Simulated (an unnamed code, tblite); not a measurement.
# [Mn(bpy)2]2+ (C₂₀H₁₆MnN₄ (+2)): spin states and exact exchange

Is the sextet the ground state of [Mn(bpy)2]2+ (C₂₀H₁₆MnN₄ (+2))? Other spin states are computed and compared level by level.

The runs use the unnamed code, Gaussian basis; as each input shows.

Levels to be run: doublet, relaxed (GFN1-xTB, GFN2-xTB, PBE0-D4/def2-TZVP, PBE-D4/def2-TZVP, r2SCAN-D4/def2-TZVP, PBE-QIDH/def2-TZVP, BHLYP-D4/def2-TZVP, B2PLYP/def2-TZVP, HF/STO-3G, MP2/def2-SVP, RPA/def2-SVP); quartet, relaxed (GFN1-xTB, GFN2-xTB, PBE0-D4/def2-TZVP, PBE-D4/def2-TZVP, r2SCAN-D4/def2-TZVP, PBE-QIDH/def2-TZVP, BHLYP-D4/def2-TZVP, B2PLYP/def2-TZVP, HF/STO-3G, MP2/def2-SVP, RPA/def2-SVP); the sextet's energies come from earlier runs.

1 further run of the same task is left out (it didn't finish).

## 1. The geometry

The sextet was relaxed beforehand with r2SCAN-D4/def2-SVP.

41 atoms, charge 2, spin multiplicity 6.

Atoms are counted from 1 here; the program's logs count them from 0.

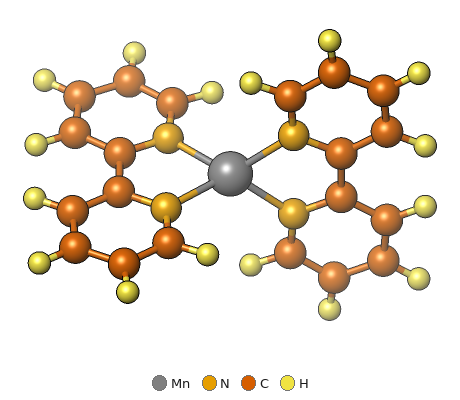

The structure; manganese grey, nitrogen amber, carbon orange, hydrogen yellow.

Formally the metal is d5. No spin-orbit coupling is included. The ion is computed in the gas phase, without counter-ions or solvent.

## 2. Relaxing the doublet

File in.yaml:

```yaml
crystal:
  periodic: [false, false, false]
  atoms:
    - {symbol: Mn, position_ang: [0.000719, 0.001760, -0.001011]}
    - {symbol: N, position_ang: [0.553590, 0.003960, 2.029550]}
    - {symbol: C, position_ang: [-0.291167, 0.006671, 3.077461]}
    - {symbol: C, position_ang: [0.154407, 0.010431, 4.396499]}
    - {symbol: C, position_ang: [1.531284, 0.011869, 4.630416]}
    - {symbol: C, position_ang: [2.410160, 0.008855, 3.545507]}
    - {symbol: C, position_ang: [1.897305, 0.004757, 2.243525]}
    - {symbol: C, position_ang: [2.752020, 0.000859, 1.031101]}
    - {symbol: C, position_ang: [4.150625, -0.002255, 1.076652]}
    - {symbol: C, position_ang: [4.877151, -0.006406, -0.115654]}
    - {symbol: C, position_ang: [4.194178, -0.007577, -1.333871]}
    - {symbol: C, position_ang: [2.802111, -0.004203, -1.310337]}
    - {symbol: N, position_ang: [2.098960, -0.000159, -0.162589]}
    - {symbol: H, position_ang: [-1.362091, 0.005670, 2.847530]}
    - {symbol: H, position_ang: [-0.565863, 0.012456, 5.217756]}
    - {symbol: H, position_ang: [1.922206, 0.015253, 5.651517]}
    - {symbol: H, position_ang: [3.486449, 0.009959, 3.722271]}
    - {symbol: H, position_ang: [4.678738, -0.001789, 2.030980]}
    - {symbol: H, position_ang: [5.970239, -0.008909, -0.090560]}
    - {symbol: H, position_ang: [4.725661, -0.010972, -2.288213]}
    - {symbol: H, position_ang: [2.225730, -0.004768, -2.241752]}
    - {symbol: N, position_ang: [-1.329269, 1.340615, -0.932450]}
    - {symbol: C, position_ang: [-1.262230, 2.683962, -0.880519]}
    - {symbol: C, position_ang: [-2.184038, 3.503722, -1.526046]}
    - {symbol: C, position_ang: [-3.213112, 2.899776, -2.251819]}
    - {symbol: C, position_ang: [-3.285353, 1.506536, -2.307665]}
    - {symbol: C, position_ang: [-2.326785, 0.739552, -1.636069]}
    - {symbol: C, position_ang: [-2.322711, -0.743806, -1.638286]}
    - {symbol: C, position_ang: [-3.277122, -1.514078, -2.312043]}
    - {symbol: C, position_ang: [-3.196755, -2.907057, -2.260876]}
    - {symbol: C, position_ang: [-2.163978, -3.507459, -1.537413]}
    - {symbol: C, position_ang: [-1.246769, -2.684524, -0.889389]}
    - {symbol: N, position_ang: [-1.321729, -1.341441, -0.936728]}
    - {symbol: H, position_ang: [-0.439195, 3.114530, -0.300046]}
    - {symbol: H, position_ang: [-2.092566, 4.590112, -1.458010]}
    - {symbol: H, position_ang: [-3.957487, 3.507792, -2.773093]}
    - {symbol: H, position_ang: [-4.086744, 1.029457, -2.873190]}
    - {symbol: H, position_ang: [-4.081582, -1.039788, -2.875545]}
    - {symbol: H, position_ang: [-3.937741, -3.517639, -2.783968]}
    - {symbol: H, position_ang: [-2.066202, -4.593521, -1.473010]}
    - {symbol: H, position_ang: [-0.421054, -3.112201, -0.310572]}
basis:
  gaussian: {orbitals: def2-SVP, fitting: {mean_field: def2-universal-jkfit}}
total_charge: 2
magnetization: {spin_polarized: true, initial_magnetization: 1}
hamiltonian: {xc: r2scan, dispersion: d4}
scf: {lower_state_search: "off"}
output: {orbitals: {seedname: orbitals}}
relax: {f_tol: 0.03, max_steps: 70}
```

The run is started by

```sh
> dft run in.yaml --threads 2 --pin off --events-out ev --progress --plain --max-ram 22528MiB --backend cuda --devices 0, --max-vram 18GiB
```

Standard output:

```text
Functional definition: r2SCAN
  name "r2SCAN"
  cite "Furness, Kaplan, Ning, Perdew & Sun, J. Phys. Chem. Lett. 11, 8208 (2020) doi:10.1021/acs.jpclett.0c02405"
  cite "Furness, Kaplan, Ning, Perdew & Sun, J. Phys. Chem. Lett. 11, 9248 (2020) doi:10.1021/acs.jpclett.0c03077"
  parent r2scan
  parameter k0 = 0.174
  parameter k1 = 0.065
  parameter a1 = 4.9479
  exchange = r2scan_x(k0 = k0, k1 = k1, a1 = a1)
  correlation = r2scan_c
these checks for a lower state are left out or cut short: stability, starts, cluster_reference, orbital_swaps, neighbouring_geometries, increment
2360 factors; integrals over basis functions are off by at most 2.2e-1 eV
mean field evaluation 1: about -58196.8577 eV, gradient 7.7e1 eV
mean field evaluation 2: about -57972.6271 eV, gradient 1.7e2 eV
mean field evaluation 4: about -57943.4062 eV, gradient 2.3e2 eV
mean field evaluation 8: about -58228.7912 eV, gradient 2.2e-1 eV
mean field evaluation 16: about -58229.6791 eV, gradient 2.6e-2 eV
mean field evaluation 32: about -58229.7021 eV, gradient 2.1e-3 eV
mean field -58229.70212719 eV, -2139.9020836644 hartree, gradient 2.9e-6 eV, S^2 2.470992; 0 other end points of the search recorded, 0 dependent functions left out
the calculation of the forces begins
reference -58229.70215229 eV, -2139.9020845869 hartree; 94, 93 occupied and 353, 354 virtual orbitals, 2360 factors
relax step   1: F+E_penalty+E_count = -58230.19031762 eV  Δ(F+E_penalty+E_count) = +0.000e0 eV  max|allowed force component| = 5.006e-1 eV/Å  Δτ_max = 0.0000 Å  (186 SCF iters, accepted)
these checks for a lower state are left out or cut short: stability, starts, cluster_reference, orbital_swaps, neighbouring_geometries, increment
2360 factors; integrals over basis functions are off by at most 2.2e-1 eV
mean field -58229.76775839 eV, -2139.9044955668 hartree, gradient 6.9e-6 eV, S^2 2.408312; 0 other end points of the search recorded, 0 dependent functions left out
the calculation of the forces begins
reference -58229.76778351 eV, -2139.9044964897 hartree; 94, 93 occupied and 353, 354 virtual orbitals, 2360 factors
relax step   2: F+E_penalty+E_count = -58230.26053849 eV  Δ(F+E_penalty+E_count) = -7.022e-2 eV  max|allowed force component| = 2.965e-1 eV/Å  Δτ_max = 0.0758 Å  (74 SCF iters, accepted)
these checks for a lower state are left out or cut short: stability, starts, cluster_reference, orbital_swaps, neighbouring_geometries, increment
2360 factors; integrals over basis functions are off by at most 2.2e-1 eV
mean field -58229.83813120 eV, -2139.9070817197 hartree, gradient 7.2e-6 eV, S^2 2.209431; 0 other end points of the search recorded, 0 dependent functions left out
the calculation of the forces begins
reference -58229.83815664 eV, -2139.9070826546 hartree; 94, 93 occupied and 353, 354 virtual orbitals, 2360 factors
relax step   3: F+E_penalty+E_count = -58230.33976605 eV  Δ(F+E_penalty+E_count) = -7.923e-2 eV  max|allowed force component| = 1.347e-1 eV/Å  Δτ_max = 0.1919 Å  (61 SCF iters, accepted)
[... from here on, the SCF cycles and remarks between the steps are left out ...]
relax step   4: F+E_penalty+E_count = -58230.39488989 eV  Δ(F+E_penalty+E_count) = -5.512e-2 eV  max|allowed force component| = 1.444e-1 eV/Å  Δτ_max = 0.1946 Å  (124 SCF iters, accepted)
relax step   5: F+E_penalty+E_count = -58230.43528590 eV  Δ(F+E_penalty+E_count) = -4.040e-2 eV  max|allowed force component| = 1.809e-1 eV/Å  Δτ_max = 0.1950 Å  (93 SCF iters, accepted)
relax step   6: F+E_penalty+E_count = -58230.47343317 eV  Δ(F+E_penalty+E_count) = -3.815e-2 eV  max|allowed force component| = 1.861e-1 eV/Å  Δτ_max = 0.1949 Å  (112 SCF iters, accepted)
relax step   7: F+E_penalty+E_count = -58230.51799613 eV  Δ(F+E_penalty+E_count) = -4.456e-2 eV  max|allowed force component| = 1.831e-1 eV/Å  Δτ_max = 0.1941 Å  (95 SCF iters, accepted)
relax step   8: F+E_penalty+E_count = -58230.57443382 eV  Δ(F+E_penalty+E_count) = -5.644e-2 eV  max|allowed force component| = 1.959e-1 eV/Å  Δτ_max = 0.1950 Å  (123 SCF iters, accepted)
relax step   9: F+E_penalty+E_count = -58230.62542761 eV  Δ(F+E_penalty+E_count) = -5.099e-2 eV  max|allowed force component| = 1.901e-1 eV/Å  Δτ_max = 0.1953 Å  (95 SCF iters, accepted)
relax step  10: F+E_penalty+E_count = -58230.65650837 eV  Δ(F+E_penalty+E_count) = -3.108e-2 eV  max|allowed force component| = 1.959e-1 eV/Å  Δτ_max = 0.1943 Å  (90 SCF iters, accepted)
relax step  11: F+E_penalty+E_count = -58230.68598401 eV  Δ(F+E_penalty+E_count) = -2.948e-2 eV  max|allowed force component| = 3.189e-1 eV/Å  Δτ_max = 0.1949 Å  (88 SCF iters, accepted)
relax step  12: F+E_penalty+E_count = -58230.70676538 eV  Δ(F+E_penalty+E_count) = -2.078e-2 eV  max|allowed force component| = 3.378e-1 eV/Å  Δτ_max = 0.1876 Å  (94 SCF iters, accepted)
relax step  13: F+E_penalty+E_count = -58230.72374981 eV  Δ(F+E_penalty+E_count) = -1.698e-2 eV  max|allowed force component| = 1.920e-1 eV/Å  Δτ_max = 0.1946 Å  (73 SCF iters, accepted)
relax step  14: F+E_penalty+E_count = -58230.73159479 eV  Δ(F+E_penalty+E_count) = -7.845e-3 eV  max|allowed force component| = 1.054e-1 eV/Å  Δτ_max = 0.1417 Å  (71 SCF iters, accepted)
relax step  15: F+E_penalty+E_count = -58230.73485952 eV  Δ(F+E_penalty+E_count) = -3.265e-3 eV  max|allowed force component| = 6.266e-2 eV/Å  Δτ_max = 0.0796 Å  (78 SCF iters, accepted)
relax step  16: F+E_penalty+E_count = -58230.73609733 eV  Δ(F+E_penalty+E_count) = -1.238e-3 eV  max|allowed force component| = 2.135e-2 eV/Å  Δτ_max = 0.0362 Å  (60 SCF iters, accepted)
these checks for a lower state are left out or cut short: stability, starts, cluster_reference, orbital_swaps, neighbouring_geometries, increment
2360 factors; integrals over basis functions are off by at most 2.2e-1 eV
mean field -58230.22134883 eV, -2139.9211647079 hartree, gradient 1.9e-6 eV, S^2 1.755805; 0 other end points of the search recorded, 0 dependent functions left out
the calculation of the forces begins
reference -58230.22137639 eV, -2139.9211657207 hartree; 94, 93 occupied and 353, 354 virtual orbitals, 2360 factors
relax step  17: F+E_penalty+E_count = -58230.73652074 eV  Δ(F+E_penalty+E_count) = -4.234e-4 eV  max|allowed force component| = 2.556e-2 eV/Å  Δτ_max = 0.0306 Å  (67 SCF iters, accepted)
Total energy: -58230.73654830 eV, -2139.9400979391 hartree
Atom 0 at     0.023123    -0.014899    -0.033230 Å, force    -0.003290     0.002941     0.007159 eV/Å
Atom 1 at     0.546684    -0.563514     1.810504 Å, force     0.006081     0.004009    -0.004112 eV/Å
Atom 2 at    -0.295270    -1.009236     2.763600 Å, force    -0.003920    -0.004907    -0.016701 eV/Å
Atom 3 at     0.110394    -1.222634     4.078302 Å, force     0.006608     0.005985     0.017457 eV/Å
Atom 4 at     1.441334    -0.966831     4.416535 Å, force    -0.006291     0.017665     0.000229 eV/Å
Atom 5 at     2.315394    -0.487205     3.437708 Å, force     0.009438    -0.015944     0.016011 eV/Å
Atom 6 at     1.841879    -0.283823     2.140450 Å, force    -0.023290    -0.007177    -0.019639 eV/Å
Atom 7 at     2.650575     0.251976     1.032054 Å, force     0.000414     0.008036    -0.004440 eV/Å
Atom 8 at     4.029703     0.465456     1.089951 Å, force    -0.004254    -0.004684     0.002551 eV/Å
Atom 9 at     4.693620     0.949129    -0.039872 Å, force     0.004429    -0.016198    -0.011098 eV/Å
Atom 10 at     3.966027     1.198858    -1.206211 Å, force     0.000347     0.009812     0.006550 eV/Å
Atom 11 at     2.591667     0.975377    -1.194013 Å, force     0.000596     0.002423    -0.002407 eV/Å
Atom 12 at     1.942604     0.525507    -0.102330 Å, force    -0.001508    -0.000591     0.006316 eV/Å
Atom 13 at    -1.328587    -1.195244     2.455397 Å, force     0.001675     0.004130    -0.004982 eV/Å
Atom 14 at    -0.608369    -1.580937     4.818924 Å, force     0.005248    -0.002604    -0.002065 eV/Å
Atom 15 at     1.795946    -1.124828     5.438197 Å, force     0.006115    -0.009197     0.013453 eV/Å
Atom 16 at     3.351939    -0.260182     3.693074 Å, force    -0.002413     0.003155     0.003028 eV/Å
Atom 17 at     4.589581     0.241517     1.999720 Å, force    -0.002125     0.000835    -0.002062 eV/Å
Atom 18 at     5.773920     1.115110    -0.011774 Å, force     0.001476     0.006232    -0.000214 eV/Å
Atom 19 at     4.451252     1.561766    -2.115009 Å, force     0.002701    -0.000623    -0.003217 eV/Å
Atom 20 at     1.982713     1.153588    -2.085801 Å, force     0.001212    -0.002159     0.001162 eV/Å
Atom 21 at    -0.903585     1.182716    -1.333929 Å, force     0.001523    -0.003860     0.002344 eV/Å
Atom 22 at    -0.534636     2.441497    -1.642161 Å, force     0.011081    -0.009543     0.003038 eV/Å
Atom 23 at    -1.316951     3.276008    -2.435538 Å, force    -0.016255     0.009327    -0.003666 eV/Å
Atom 24 at    -2.530216     2.786067    -2.925131 Å, force    -0.003845     0.000385     0.012943 eV/Å
Atom 25 at    -2.927315     1.487956    -2.595128 Å, force    -0.006501     0.014157    -0.022635 eV/Å
Atom 26 at    -2.097700     0.704218    -1.791206 Å, force     0.025555    -0.006058     0.011235 eV/Å
Atom 27 at    -2.410479    -0.668277    -1.357863 Å, force     0.002774    -0.003666     0.009428 eV/Å
Atom 28 at    -3.489336    -1.419860    -1.828545 Å, force     0.002678     0.005318    -0.002649 eV/Å
Atom 29 at    -3.654251    -2.732664    -1.380316 Å, force     0.013303    -0.012913    -0.013237 eV/Å
Atom 30 at    -2.730751    -3.267789    -0.478878 Å, force    -0.009294     0.004907     0.005739 eV/Å
Atom 31 at    -1.687696    -2.459122    -0.034448 Å, force     0.002017    -0.002062     0.003704 eV/Å
Atom 32 at    -1.532998    -1.186356    -0.449405 Å, force    -0.005620     0.005444    -0.003282 eV/Å
Atom 33 at     0.418067     2.787414    -1.229683 Å, force    -0.001046    -0.006611     0.005101 eV/Å
Atom 34 at    -0.979368     4.291048    -2.657542 Å, force    -0.001754    -0.005788    -0.003647 eV/Å
Atom 35 at    -3.171501     3.413026    -3.549668 Å, force    -0.008465     0.010179    -0.014720 eV/Å
Atom 36 at    -3.882669     1.100076    -2.952854 Å, force    -0.001980     0.003240     0.002601 eV/Å
Atom 37 at    -4.186784    -0.997625    -2.554175 Å, force     0.001056    -0.000296     0.001912 eV/Å
Atom 38 at    -4.489412    -3.336239    -1.745810 Å, force    -0.004191     0.000203     0.005810 eV/Å
Atom 39 at    -2.814664    -4.295504    -0.118535 Å, force     0.000153    -0.004318    -0.000907 eV/Å
Atom 40 at    -0.943894    -2.835538     0.674680 Å, force    -0.000440     0.000817    -0.002094 eV/Å
Dipole moment:     0.001868     0.018231     0.002556 e Å
Checks for a lower state left out: stability, starts, cluster_reference, orbital_swaps, neighbouring_geometries, increment
```

It took 4.7 min on 1 × H100 (card shared with other runs) with 2 threads of AMD EPYC 7R13, shared host.

Along the way:

| step | energy from step 1 (eV) | largest force component (eV/Å) |
| --- | --- | --- |
| 1 | 0.0000 | 0.5006 |
| 2 | -0.0702 | 0.2965 |
| 3 | -0.1494 | 0.1347 |
| 4 | -0.2046 | 0.1444 |
| 5 | -0.2450 | 0.1809 |
| 6 | -0.2831 | 0.1861 |
| 7 | -0.3277 | 0.1831 |
| 8 | -0.3841 | 0.1959 |
| 9 | -0.4351 | 0.1901 |
| 10 | -0.4662 | 0.1959 |
| 11 | -0.4957 | 0.3189 |
| 12 | -0.5164 | 0.3378 |
| 13 | -0.5334 | 0.1920 |
| 14 | -0.5413 | 0.1054 |
| 15 | -0.5445 | 0.0627 |
| 16 | -0.5458 | 0.0214 |
| 17 | -0.5462 | 0.0256 |

The force was under the threshold of 0.03 eV/Å already at step 16, but the program went on to step 17.

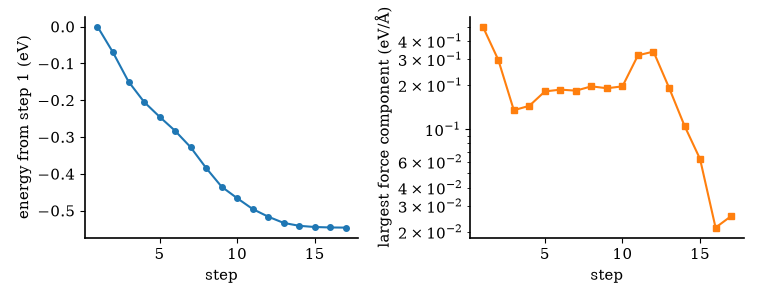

Energy and force, step by step.

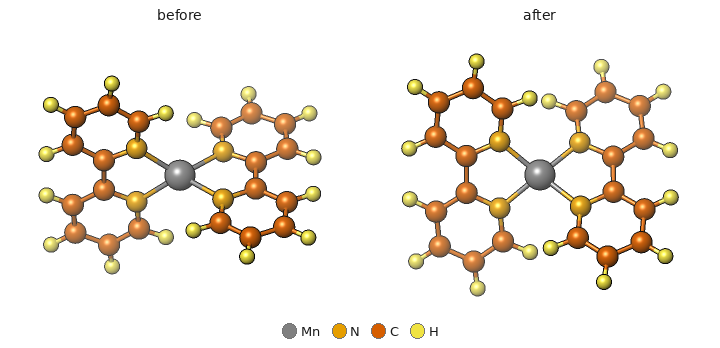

The geometry before (left) and after (right).

Distances of close pairs at the start and the end, largest changes first:

| bond | before (Å) | after (Å) | change (Å) |
| --- | --- | --- | --- |
| Mn1–N33 | 2.104 | 1.992 | -0.113 |
| Mn1–N2 | 2.104 | 1.994 | -0.111 |
| Mn1–N13 | 2.104 | 1.995 | -0.109 |
| Mn1–N22 | 2.105 | 1.996 | -0.108 |
| C27–C28 | 1.483 | 1.473 | -0.010 |
| C7–C8 | 1.483 | 1.473 | -0.010 |
| N2–C7 | 1.361 | 1.366 | +0.005 |
| N22–C27 | 1.361 | 1.365 | +0.005 |

## 3. Doublet, first pass, PBE-D4/def2-SVP

start.molden holds the orbitals of an earlier run on this state, given as this run's starting guess.

File in.yaml:

```yaml
crystal:
  periodic: [false, false, false]
  atoms:
    - {symbol: Mn, position_ang: [0.023123, -0.014899, -0.033230]}
    - {symbol: N, position_ang: [0.546684, -0.563514, 1.810504]}
    - {symbol: C, position_ang: [-0.295270, -1.009236, 2.763600]}
    - {symbol: C, position_ang: [0.110394, -1.222634, 4.078302]}
    - {symbol: C, position_ang: [1.441334, -0.966831, 4.416535]}
    - {symbol: C, position_ang: [2.315394, -0.487205, 3.437708]}
    - {symbol: C, position_ang: [1.841879, -0.283823, 2.140450]}
    - {symbol: C, position_ang: [2.650575, 0.251976, 1.032054]}
    - {symbol: C, position_ang: [4.029703, 0.465456, 1.089951]}
    - {symbol: C, position_ang: [4.693620, 0.949129, -0.039872]}
    - {symbol: C, position_ang: [3.966027, 1.198858, -1.206211]}
    - {symbol: C, position_ang: [2.591667, 0.975377, -1.194013]}
    - {symbol: N, position_ang: [1.942604, 0.525507, -0.102330]}
    - {symbol: H, position_ang: [-1.328587, -1.195244, 2.455397]}
    - {symbol: H, position_ang: [-0.608369, -1.580937, 4.818924]}
    - {symbol: H, position_ang: [1.795946, -1.124828, 5.438197]}
    - {symbol: H, position_ang: [3.351939, -0.260182, 3.693074]}
    - {symbol: H, position_ang: [4.589581, 0.241517, 1.999720]}
    - {symbol: H, position_ang: [5.773920, 1.115110, -0.011774]}
    - {symbol: H, position_ang: [4.451252, 1.561766, -2.115009]}
    - {symbol: H, position_ang: [1.982713, 1.153588, -2.085801]}
    - {symbol: N, position_ang: [-0.903585, 1.182716, -1.333929]}
    - {symbol: C, position_ang: [-0.534636, 2.441497, -1.642161]}
    - {symbol: C, position_ang: [-1.316951, 3.276008, -2.435538]}
    - {symbol: C, position_ang: [-2.530216, 2.786067, -2.925131]}
    - {symbol: C, position_ang: [-2.927315, 1.487956, -2.595128]}
    - {symbol: C, position_ang: [-2.097700, 0.704218, -1.791206]}
    - {symbol: C, position_ang: [-2.410479, -0.668277, -1.357863]}
    - {symbol: C, position_ang: [-3.489336, -1.419860, -1.828545]}
    - {symbol: C, position_ang: [-3.654251, -2.732664, -1.380316]}
    - {symbol: C, position_ang: [-2.730751, -3.267789, -0.478878]}
    - {symbol: C, position_ang: [-1.687696, -2.459122, -0.034448]}
    - {symbol: N, position_ang: [-1.532998, -1.186356, -0.449405]}
    - {symbol: H, position_ang: [0.418067, 2.787414, -1.229683]}
    - {symbol: H, position_ang: [-0.979368, 4.291048, -2.657542]}
    - {symbol: H, position_ang: [-3.171501, 3.413026, -3.549668]}
    - {symbol: H, position_ang: [-3.882669, 1.100076, -2.952854]}
    - {symbol: H, position_ang: [-4.186784, -0.997625, -2.554175]}
    - {symbol: H, position_ang: [-4.489412, -3.336239, -1.745810]}
    - {symbol: H, position_ang: [-2.814664, -4.295504, -0.118535]}
    - {symbol: H, position_ang: [-0.943894, -2.835538, 0.674680]}
basis:
  gaussian: {orbitals: def2-SVP, fitting: {mean_field: def2-universal-jkfit}, initial_orbitals: start.molden}
total_charge: 2
magnetization: {spin_polarized: true, initial_magnetization: 1}
hamiltonian: {xc: pbe, dispersion: d4}
output: {orbitals: {seedname: orbitals}}
```

Same command.

Standard output, cut to the lines that bear on the results:

```text
Functional definition: PBE
  name "PBE"
  cite "Perdew, Burke & Ernzerhof, Phys. Rev. Lett. 77, 3865 (1996) doi:10.1103/PhysRevLett.77.3865"
  parent pbe
[...]
2360 factors; integrals over basis functions are off by at most 2.2e-1 eV
[...]
mean field -58206.43543187 eV, -2139.0470483823 hartree, gradient 9.9e-6 eV, S^2 1.749729; 11 other end points of the search recorded, 0 dependent functions left out
reference -58206.43551938 eV, -2139.0470515983 hartree; 94, 93 occupied and 353, 354 virtual orbitals, 2360 factors
Total energy: -58208.18929107 eV, -2139.1115015189 hartree
```

Wall time 56 s (1 × H100 (card shared with other runs) with 2 threads of AMD EPYC 7R13, shared host).

From the report: HOMO -10.71 eV, LUMO -10.47 eV (over both spins); ⟨S²⟩ 1.750 (pure: 0.75). Doubts: spin contamination.

## 4. Doublet, GFN1-xTB

Tight binding, by tblite at 300 K electronic temperature and without a spin-polarisation term:

```python
tblite.interface.Calculator('GFN1-xTB', numbers, positions, charge=2, uhf=1).singlepoint()
```

Energy -1770.1073 eV.

## 5. Doublet, GFN2-xTB

Tight binding, by tblite at 300 K electronic temperature and without a spin-polarisation term:

```python
tblite.interface.Calculator('GFN2-xTB', numbers, positions, charge=2, uhf=1).singlepoint()
```

Energy -1759.5522 eV.

## 6. Doublet, PBE0-D4/def2-TZVP

Changes to in.yaml since step 3:

```diff
@@ -45,6 +45,7 @@
 basis:
-  gaussian: {orbitals: def2-SVP, fitting: {mean_field: def2-universal-jkfit}, initial_orbitals: start.molden}
+  gaussian: {orbitals: def2-TZVP, fitting: {mean_field: def2-universal-jkfit}, initial_orbitals: start.molden}
 total_charge: 2
 magnetization: {spin_polarized: true, initial_magnetization: 1}
-hamiltonian: {xc: pbe, dispersion: d4}
+hamiltonian: {xc: pbe0, dispersion: d4}
+scf: {omitted_lower_state_checks: [starts]}
 output: {orbitals: {seedname: orbitals}}
```

Launched as before.

Standard output, cut to the lines that bear on the results:

```text
Functional definition: PBE0
  name "PBE0"
  cite "Adamo & Barone, J. Chem. Phys. 110, 6158 (1999) doi:10.1063/1.478522"
  cite "Perdew, Burke & Ernzerhof, Phys. Rev. Lett. 77, 3865 (1996) doi:10.1103/PhysRevLett.77.3865"
  parent pbe
[...]
2360 factors; integrals over basis functions are off by at most 3.9e-1 eV
[...]
mean field -58240.74988466 eV, -2140.3080812633 hartree, gradient 6.1e-6 eV, S^2 1.756182; 0 other end points of the search recorded, 0 dependent functions left out
reference -58240.74994792 eV, -2140.3080835878 hartree; 94, 93 occupied and 791, 792 virtual orbitals, 2360 factors
Total energy: -58242.26938334 eV, -2140.3639218097 hartree
Checks for a lower state left out: starts
```

Wall time 51 s (1 × H100 (card shared with other runs) with 2 threads of AMD EPYC 7R13, shared host); peak host memory 1.5 GiB.

From the report: HOMO -12.73 eV, LUMO -9.00 eV (over both spins); ⟨S²⟩ 1.756 (pure: 0.75). Doubts: spin contamination.

[end of part 1 of 4]
